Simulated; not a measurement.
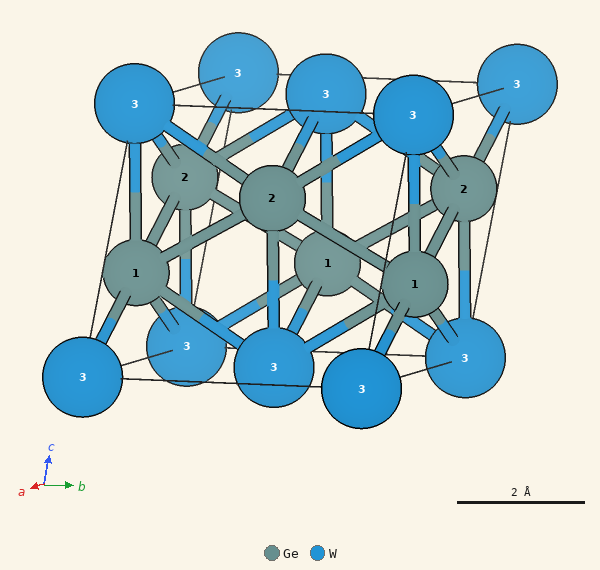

**Figure 1.** The structure as given in the input (ball-and-stick view of the cell 2 times as large as that of the calculation, set on its symmetry axes, seen slightly off an axis; atoms are numbered from 1 in the order of the input).

Run report: Ge$_{2}$W, field-gradient calculation

The run: field-gradient calculation of Ge$_{2}$W (C2/m, 3 atoms in the cell). Method and program: DFT, r2SCAN, PAW with the program's default frozen-core files, scalar-relativistic, no spin polarisation.

The structure derives from an entry of the Crystallography Open Database. It belongs to a series of runs on one base structure; here: shortest bond scaled by 0.94, PAW files. Figures and captions count atoms from 1; the log counts them from 0 in places.

### Log
```
basis.fft_grid_basis auto: the FFT boxes are laid along the combinations [[1, 0, 1], [0, 1, 1], [0, 0, 1]] of the cell's own vectors, 3.320, 3.320 and 4.721 Å long. The dense box has 25×25×36 points. Along the cell's own vectors, as sized, it would have 36×36×36, 2.07 times as many. basis.fft_grid_basis: typed keeps the cell's own vectors: state it where this run's energies or levels are differenced outside the engine with another run's, or held beside a run that keeps those vectors.
W: output.efg is read without spin–orbit coupling, which moves field gradients at and beside such atoms by some per cent and up to a factor of two; PAW files take it under magnetization.noncollinear and magnetization.spin_orbit
Engine: dft, x86_64-unknown-linux-gnu
Pseudopotentials: kind: paw
Pseudopotential: Ge, paw, valence charge 14, recommended cutoff 500 eV (meta_gga), Ge.paw
Pseudopotential: W, paw, valence charge 14, recommended cutoff 500 eV (meta_gga), W.paw
Functional definition: r2SCAN
  parameter k0 = 0.174
  parameter k1 = 0.065
  parameter a1 = 4.9479
  exchange = r2scan_x(k0 = k0, k1 = k1, a1 = a1)
  correlation = r2scan_c
Crystal: 3 atoms, lattice volume = 45.148 Å³
Basis set: ecut = 500 eV, 1139 PW (Γ), FFT grids on a1+a3, a2+a3, a3, exchange–correlation on 100×100×144 points (64 copies of the dense FFT grid, shifted against one another)
Bands: 26, of which v1, the nominal top of the filled ones, is band 21 counted from 1 (20 counted from 0)
Symmetry: 4 space group operations
Space group: C2/m (ITA 12), of the structure as read, at distance tolerance 3.6e-5 Å
k-points: 595 of 2197
Non-local potential: Ge, projectors of the file, l = 0: 2, l = 1: 2, l = 2: 3, l = 3: 1
Non-local potential: W, projectors of the file, l = 0: 3, l = 1: 2, l = 2: 2, l = 3: 1
PAW form: soft (Blöchl's): semilocal exchange-correlation on the pseudo side does not see the compensation charge
PAW frozen core: Ge, regenerated for the run's functional (the file was generated under x = pbe(κ = 0.804, μ = 0.2195149727645171), c = pbe(β = 0.06672455060314922))
PAW frozen core: W, regenerated for the run's functional (the file was generated under x = pbe(κ = 0.804, μ = 0.2195149727645171), c = pbe(β = 0.06672455060314922))
PAW one-centre angular grid: Ge, 590 points (default); XC on 160 Gauss nodes
PAW one-centre angular grid: W, 590 points (default); XC on 160 Gauss nodes
Initial density: superposition of atomic densities (neutral atoms: chi_scale 0, normalization atom), corrected by the library's trained network
Initial wavefunctions: pseudopotential atomic-orbital guess
Functional: x = r2scan, c = r2scan; τ floored in thin density (d = 2e-4 eV/Å³)
SCF iter   1: F=—  HF=-19002.510549 eV  |F-HF|=—  |Δ(HF+E_count)|=         —  Δρ=8.72e-3  dr2=1.68e-2  dr2_τ=4.65e-2  ethr=1.77e-3  ⟨swp⟩=5.9  Hψ=71606  notcnv=0
preconditioner: auto → Kerker (q_TF=auto, 2.696 Å⁻¹)  [metal: Δε(μ)=0.002 eV  Ē_g=20.763 eV  σ=0.050 eV  W_gap=0.01  n_scr=14 (ndim 8)  ℏωp=32.2 eV  f_vac=0.000  D(μ)=0.79/eV (n_scr^D=2)]
SCF iter   2: F=—  HF=-19002.563655 eV  |F-HF|=—  |Δ(HF+E_count)|=   5.31e-2  Δρ=3.64e-3  dr2=2.55e-3  dr2_τ=1.66e-4  ethr=4.00e-5  ⟨swp⟩=2.0  Hψ=33075  notcnv=0  defer=245
SCF iter   3: F=—  HF=-19002.564529 eV  |F-HF|=—  |Δ(HF+E_count)|=   8.73e-4  Δρ=1.69e-3  dr2=4.10e-4  dr2_τ=2.79e-5  ethr=6.08e-6  ⟨swp⟩=2.0  Hψ=18151  notcnv=0  defer=245
SCF iter   4: F=—  HF=-19002.564873 eV  |F-HF|=—  |Δ(HF+E_count)|=   3.45e-4  Δρ=4.13e-4  dr2=3.88e-5  dr2_τ=8.12e-6  ethr=9.75e-7  ⟨swp⟩=2.7  Hψ=24602  notcnv=0  defer=245
SCF iter   5: F=—  HF=-19002.564933 eV  |F-HF|=—  |Δ(HF+E_count)|=   5.97e-5  Δρ=1.09e-4  dr2=3.62e-6  dr2_τ=1.24e-7  ethr=9.24e-8  ⟨swp⟩=2.1  Hψ=26687  notcnv=0  defer=245
SCF iter   6: F=—  HF=-19002.564938 eV  |F-HF|=—  |Δ(HF+E_count)|=   5.49e-6  Δρ=2.13e-5  dr2=4.18e-7  dr2_τ=9.21e-9  ethr=8.63e-9  ⟨swp⟩=2.0  Hψ=26654  notcnv=0  defer=245
SCF iter   7: F=-19002.564939 eV  HF=-19002.564939 eV  |F-HF|=4.07e-9  |Δ(HF+E_count)|=   1.12e-8  Δρ=5.44e-6  dr2=1.30e-8  dr2_τ=1.65e-9  ethr=2.38e-10  ⟨swp⟩=7.3  Hψ=59972  notcnv=0
SCF 1 converged in 7 iterations: F = -19002.564939 eV  dr2 = 1.30e-8
  greatest PAW one-centre occupation: 0.999 electrons in one spin orbital (limit 2), on the W atom at site 2 (counted from 0), in its partial waves of l = 0
SCF converged after 7 iterations
Free energy (F): -19002.564939 eV
Harris-Foulkes:  -19002.564939 eV  (|F-HF|=4.07e-9)
Internal energy: -19002.558375 eV  (E = F + TS)
E sigma→0 (E₀):  -19002.561657 eV
Entropy (-TS):   -0.006563 eV (-2.188 meV/atom)
Fermi energy:    17.767890 eV
--- Per-component energies (eV) ---
  E_band       = -228.532972
  E_kinetic    = 677.891221
  E_local      = -4472.664914  (includes V_loc(G=0)·N_el)
  E_nonlocal   = 843.772234
  E_hartree    = 1943.837971
  E_xc         = -389.434935
  E_vxc        = -399.456478  (∫ρ·V_xc dr)
  E_paw        = -12663.179166  (= ΣΔE_a)
  E_vpaw       = -787.175144  (= ΣTr[D̂ρ^β])
  E_aug_tail   = -0.000016  (compensation charges beyond the density's cutoff)
  E_vtau       = 21.423168  (kinetic-family band-sum trace: ∫τ·v_τ [+ j·A + Jᵃ·Aᵃ] dr)
  E_ewald      = -4940.021289
  E_core_change = -2.759480  (= ΣΔE_core)
  E_smearing   = -0.006563  (= −TS)
  E_closure    = 0.000000  (closes the sum)
  Σ components = -19002.564939   (vs F -19002.564939, Δ=0.00e0)
--- Forces (eV/Å), atoms counted from 1 ---
  atom   1  Ge     0.58635903     0.58635903     1.44742530
  atom   2  Ge    -0.58635903    -0.58635903    -1.44742530
  atom   3  W      0.00000000     0.00000000     0.00000000
  max |Σ_I F_I| component: 6.31e-30 eV/Å
--- Stress (GPa, compression-positive) ---
        0.583140       0.879793       0.569508
        0.879793       0.583140       0.569508
        0.569508       0.569508      -1.474810
  P = ⅓ Tr σ = -0.1028 GPa (-1.028 kbar)
--- PAW observables at the nuclei: V_zz in 10²¹ V/m², potentials from the cell's mean, atoms counted from 1 ---
  atom   1  Ge V_zz =    -3.047305   η = 0.0477   by run symmetry: allowed
            electrostatic potential = -4333.529638 V   contact ρ = 210064.063412 e/Å³
  atom   2  Ge V_zz =    -3.047305   η = 0.0477   by run symmetry: allowed
            electrostatic potential = -4333.529638 V   contact ρ = 210064.063412 e/Å³
  atom   3  W  V_zz =    -8.200142   η = 0.0239   by run symmetry: allowed
            electrostatic potential = -14813.744656 V   contact ρ = 8817883.297872 e/Å³
--- Band table (eV; the first three rows and the last of 595) ---
  k-point 0: bands = ["-58.1804", "-21.8579", "-21.7633", "-21.7587", "-7.9058", "-7.8775", "-7.8007", "-7.7913", "-7.7809", "-7.7753", "-7.7367", "-7.7325", "-7.7300", "-7.6736", "2.8004", "11.2732", "12.7387", "14.8152", "14.8201", "15.0288", "18.5996", "19.6384", "21.5962", "21.8136", "21.9576", "22.7964"]
  k-point 1: bands = ["-58.1798", "-21.8569", "-21.7711", "-21.7666", "-7.9071", "-7.8721", "-7.8067", "-7.8003", "-7.7830", "-7.7658", "-7.7416", "-7.7326", "-7.7209", "-7.6722", "2.9863", "11.4419", "12.3745", "14.4545", "15.0338", "15.2308", "17.8653", "19.3683", "21.4695", "21.6902", "21.9298", "22.3624"]
  k-point 2: bands = ["-58.1781", "-21.8552", "-21.7928", "-21.7868", "-7.9119", "-7.8578", "-7.8260", "-7.7983", "-7.7887", "-7.7559", "-7.7492", "-7.7275", "-7.7135", "-7.6678", "3.5337", "11.6710", "11.9922", "13.5695", "15.1491", "15.6766", "16.3406", "19.2392", "21.3953", "21.7810", "21.8239", "22.1108"]
  k-point 594: bands = ["-58.1800", "-21.8667", "-21.7706", "-21.7600", "-7.9100", "-7.8816", "-7.8765", "-7.8281", "-7.8108", "-7.7328", "-7.7209", "-7.7081", "-7.6882", "-7.6688", "4.6890", "6.6902", "14.3209", "15.0595", "16.5616", "16.9856", "17.1914", "17.3812", "18.8144", "21.3244", "22.0228", "25.2237"]
--- Löwdin populations: 3 sites ---
  site symbol       q [e]
     0     Ge     14.0476
     1     Ge     14.0476
     2      W     13.7567
  spilling = 0.003527 (of n_electrons = 42.000000)
```

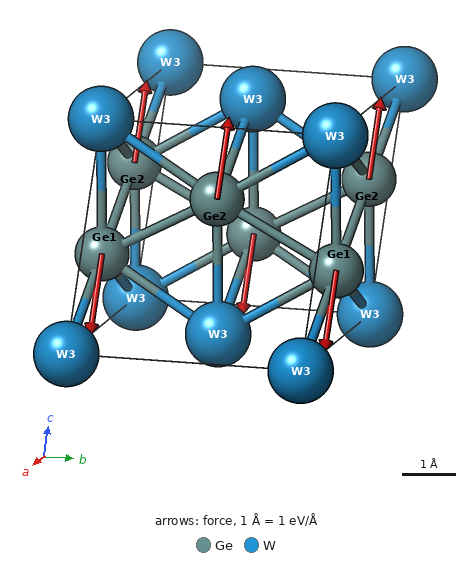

**Figure 2.** Forces on the atoms as red arrows (ball-and-stick view of the cell 2 times as large as that of the calculation, set on its symmetry axes, seen slightly off an axis; atoms are numbered from 1 in the order of the input). The largest act on Ge1, Ge2 (1.67 eV/Å). The geometry is not a stationary point of this energy.

The run was set up as follows.

### The input
```yaml
crystal:
  lattice:
    - [-1.66, 1.66, 4.096]
    - [1.66, -1.66, 4.096]
    - [1.66, 1.66, -4.096]
  atoms:
    - { symbol: Ge, position: [0.313302, 0.313302, -0.03] }
    - { symbol: Ge, position: [0.686698, 0.686698, 0.03] }
    - { symbol: W, position: [0.0, 0.0, 0.0] }
kpoints:
  mp_grid: { grid: [13, 13, 13] }
scf:
  occupations: { method: fermi_dirac, width: 0.05 }
hamiltonian:
  xc: r2scan
  pseudopotentials: { kind: paw }
output:
  forces: true
  stress: true
  eigenvalues: true
  efg: { contact_densities: true }
  populations: true
```

Launched with:
```bash
dft run input.yaml --threads 1 --pin off --max-ram 3072MiB --backend cpu --events-out ev --progress --plain --runs-dir out
```

### Results in brief

```csv
quantity,value
outcome,converged
space group (tolerance 0.01 Å),C2/m (12)
electrons treated,42
free energy,−19002.5649 eV
Fermi energy,17.768 eV
pressure,−0.10 GPa
field gradient V_zz (10²¹ V/m²),"Ge −3.05, Ge −3.05, W −8.20"
largest force (length of the vector),1.668 eV/Å
hardware,"1 thread of Intel Xeon @ 2.50GHz (Skylake/Cascade Lake), 16 GiB of memory available, shared host"
wall time,90 s
peak memory,1 GiB
```

### Remarks

The program warns: the field gradients leave out spin–orbit coupling. Spin–orbit coupling is left out, which matters for W.
